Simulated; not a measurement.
# CsNdBr4: a trial structure relaxed, part 3 of 3

Aim: relax a trial structure of CsNdBr4 and see where it ends.

DFT PBE, scalar-relativistic, plane waves, PAW; 4f electrons in the core of a trivalent norm-conserving potential.

### 4 Relaxation on the finer mesh

The end of the coarse run is made exact in the group found at a tolerance of 0.06 Å and reduced to its primitive cell.

Input file input.yaml:

```yaml
crystal:
  lattice:
    - [4.2618979272, 0.0, 0.0]
    - [0.0, 4.2618979272, 0.0]
    - [0.0, 0.0, 10.4751217544]
  atoms:
    - { symbol: Cs, position: [0.5, 0.5, 0.5] }
    - { symbol: Nd, position: [0.0, 0.0, 0.0] }
    - { symbol: Br, position: [0.0, 0.0, 0.7049141331] }
    - { symbol: Br, position: [0.5, 0.5, 0.1452616102] }
    - { symbol: Br, position: [0.5, 0.5, 0.8547383898] }
    - { symbol: Br, position: [0.0, 0.0, 0.2950858669] }
basis:
  ecutwfc: 660
kpoints:
  mp_grid: { grid: [8, 8, 4] }
hamiltonian:
  xc: pbe
  pseudopotentials:
    kind: paw
    paw: { Nd: "pseudopotentials/pbe/nc/lanthanide_3plus/Nd.nc.paw" }
scf:
  occupations: { method: gaussian, width: 0.01 }
output:
  forces: true
  stress: true
  eigenvalues: true
  write_density: true
  write_potential: true
  elf: true
  volumetric_format: npy
relax:
  adjacent_minimum: "off"
  f_tol: 0.01
  max_steps: 80
  cell: { stress_tol: 0.05 }
```

Launch:

```console
> dft run input.yaml --threads 1 --pin off --max-ram 2560MiB --backend cpu --events-out ev --progress --plain --runs-dir out
```

What it wrote, shortened:

```text
Warning: RAYON_NUM_THREADS=1 ignored (pool sized by the plan → 1); use --threads N
Nd: read from a norm-conserving record beside PAW files; such a site has no one-centre terms, and under a hybrid no exact exchange with its core (scaled_semilocal), whatever hamiltonian.pseudopotentials.frozen_core_exchange says
[...]
Pseudopotentials: kind: paw
Pseudopotential: Cs, paw, valence charge 9, recommended cutoff 420 eV (normal), Cs.paw
[...]
    - [4.2618979272, 0.0, 0.0]
    - [0.0, 4.2618979272, 0.0]
    - [0.0, 0.0, 10.4751217544]
  atoms:
    - { symbol: Cs, position: [0.49999999999999994, 0.49999999999999994, 0.49999999999999994] }
    - { symbol: Nd, position: [0.0, 0.0, 0.0] }
    - { symbol: Br, position: [0.0, 0.0, 0.7049141330999998] }
    - { symbol: Br, position: [0.49999999999999994, 0.49999999999999994, 0.14526161019999997] }
    - { symbol: Br, position: [0.49999999999999994, 0.49999999999999994, 0.8547383897999999] }
    - { symbol: Br, position: [0.0, 0.0, 0.29508586689999994] }
```

Run time: 75 s. Hardware: 1 thread of Arm Neoverse V1, shared host; peak memory 0.71 GiB.

Relaxation path:

| step | energy from step 1 (eV/cell) | largest force component (eV/Å) | pressure (GPa) | volume (Å³) |
| --- | --- | --- | --- | --- |
| 1 | 0.0000 | 0.0049 | -0.02 | 190.27 |
| 2 | 0.0000 | 0.0049 | -0.02 | 190.27 |

Step 1 is the start. Step 2 repeats the geometry before it on a plane-wave basis chosen anew for that cell, so its energy need not be comparable with the rows above.

|  | before | after | change |
| --- | --- | --- | --- |
| a (Å) | 4.262 | 4.262 | 0.0 % |
| b (Å) | 4.262 | 4.262 | 0.0 % |
| c (Å) | 10.475 | 10.475 | 0.0 % |
| volume (Å³/atom) | 31.71 | 31.71 | 0.0 % |
| shortest distance (Å) | 3.043 | 3.043 | 0.0 % |
| space group (0.01 Å) | P4/mmm | P4/mmm | same |

The run keeps the 16 symmetry operations of the start, so it could not have lowered the symmetry.

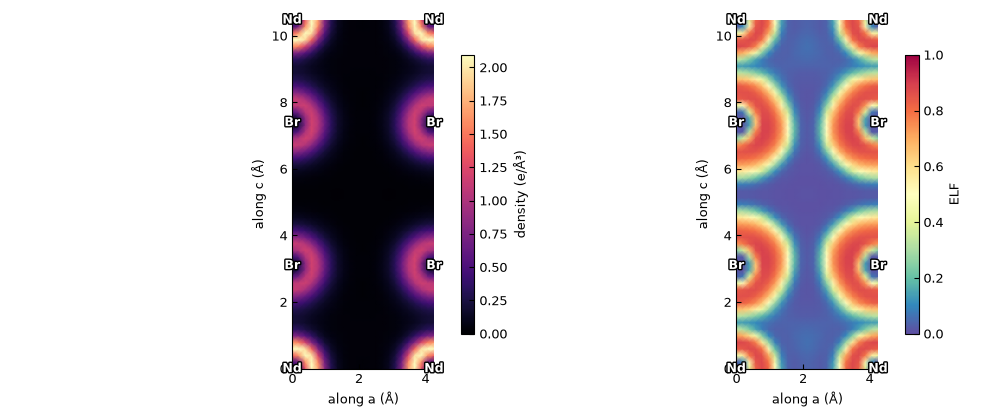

Density (left) and ELF (right) in a lattice plane of the grid's cell (edges 4.26 and 10.48 Å, at 0.000 of the third edge), which holds Nd and Br. Only atoms in the plane are labelled. Both are smooth fields of the valence electrons: close to the nuclei they are not physical.

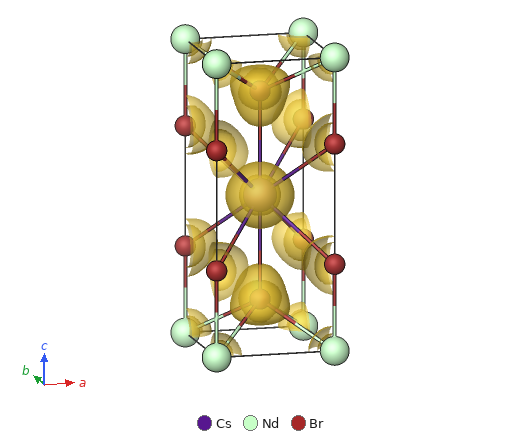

Surface of ELF = 0.84, drawn in one cell.

Maxima of ELF outside the ion cores: 0.92 beside Br, off the lines to its neighbours, 0.9 Å from Br; 0.90 in the shell around Br, 0.9 Å from Br.

### 5 Changed: ecutwfc 58.8 Ry, mp_grid.grid [12, 12, 6]

input.yaml, as its differences from that of step 4:

```diff
@@ -13,5 +13,5 @@
 basis:
-  ecutwfc: 660
+  ecutwfc: "58.8 Ry"
 kpoints:
-  mp_grid: { grid: [8, 8, 4] }
+  mp_grid: { grid: [12, 12, 6] }
 hamiltonian:
@@ -25,12 +25,3 @@
   forces: true
+  eigenvalues: true
   stress: true
-  eigenvalues: true
-  write_density: true
-  write_potential: true
-  elf: true
-  volumetric_format: npy
-relax:
-  adjacent_minimum: "off"
-  f_tol: 0.01
-  max_steps: 80
-  cell: { stress_tol: 0.05 }
```

Launch:

```console
> dft run input.yaml --threads 1 --pin off --max-ram 2560MiB --backend cpu --events-out ev --progress --plain --runs-dir out
```

What it wrote, shortened:

```text
Warning: RAYON_NUM_THREADS=1 ignored (pool sized by the plan → 1); use --threads N
Nd: read from a norm-conserving record beside PAW files; such a site has no one-centre terms, and under a hybrid no exact exchange with its core (scaled_semilocal), whatever hamiltonian.pseudopotentials.frozen_core_exchange says
[...]
Pseudopotentials: kind: paw
Pseudopotential: Cs, paw, valence charge 9, recommended cutoff 420 eV (normal), Cs.paw
[...]
  atom   3  Br     0.00000000     0.00000000     0.00301177
  atom   4  Br     0.00000000     0.00000000     0.00500233
  atom   5  Br     0.00000000     0.00000000    -0.00500233
  atom   6  Br     0.00000000     0.00000000    -0.00301177
[...]
--- Stress (GPa, compression-positive) ---
       -0.034281       0.000000       0.000000
        0.000000      -0.034281       0.000000
        0.000000       0.000000      -0.008859
  P = ⅓ Tr σ = -0.0258 GPa (-0.258 kbar)
--- Band table (eV; the first three rows and the last of 112) ---
[... band rows left out ...]
[...]
```

It took 1.9 min on 1 thread of Arm Neoverse V1, shared host; peak memory 1.3 GiB.

| run | ending | energy change | pressure (GPa) | gap (eV) | force (eV/Å) | cycles | time |
| --- | --- | --- | --- | --- | --- | --- | --- |
| step 4 | converged | 0 | 0.0 | 0.29 | 0.00 | - | 75 s |
| variant | converged | -0.1 meV/atom | 0.0 | 0.30 | 0.01 | 9 | 1.9 min |

Changing the cutoff and k-point mesh hardly moves the energy: -0.1 meV/atom.

### 6 Results

This closing draws on all 3 parts. Changes of volume or cell count from the first structure of part 1.

| quantity | value |
| --- | --- |
| symmetry at the end (tolerance 0.02 Å) | space group P4/mmm (No. 123) |
| conventional cell | a = 4.262 Å, b = 4.262 Å, c = 10.475 Å, α = 90.00°, β = 90.00°, γ = 90.00° |
| volume | 31.71 Å³/atom |
| energy over the elements | -1.49 eV/atom |
| gap on the mesh | 0.29 eV |

What this shows: The space group P4/mmm (No. 123) is kept, and the volume per atom shrinks by 2.4 % from the first guess. A negative formation energy is needed for stability but isn't enough; other structures and compounds were not set against it here. No finished test with a distortion of lower symmetry is shown, so the end may be a saddle point. These runs have no spin-orbit coupling; with Nd it would split and shift bands. Where forces pass 15 eV/Å atoms stand far too close, the PAW spheres overlap strongly and those numbers are rough. The lanthanide's 4f electrons sit in the core of its potential, so it is trivalent by construction and shows no f bands or moments.
